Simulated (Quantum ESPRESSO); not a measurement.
# Which axis? Three views of CdCu₂SnS₄

CdCu₂SnS₄ in the tetragonal space group I4̄2m; a = 5.472 Å and c = 10.713 Å. This is the relaxed structure, by PBEsol with D3(BJ) dispersion in Quantum ESPRESSO.

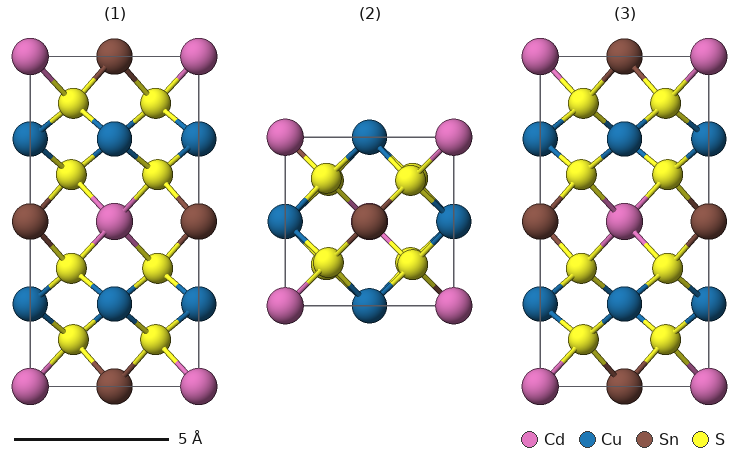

**Which panel looks down c?** Panel (2). Down c the outline of a tetragonal cell is a square, 5.47 Å on a side. The other two show rectangles of 5.47 by 10.71 Å.

Atoms that lie behind one another merge in such a view: the 31 balls drawn show at 23 places down a, 23 places down b and 16 places down c.

The structure is taken as given: this run doesn't tell whether it is the form that the compound takes at room conditions.

The run (Quantum ESPRESSO's pw.x, cell relaxation, PBEsol+D3(BJ), CdCu2SnS4, 8 atoms, k-mesh 6×6×6, cutoff 612.3 eV) took 18 min on 4 MPI ranks of Arm Neoverse V2, shared host.

[This study's Quantum ESPRESSO runs used version 7.5.]
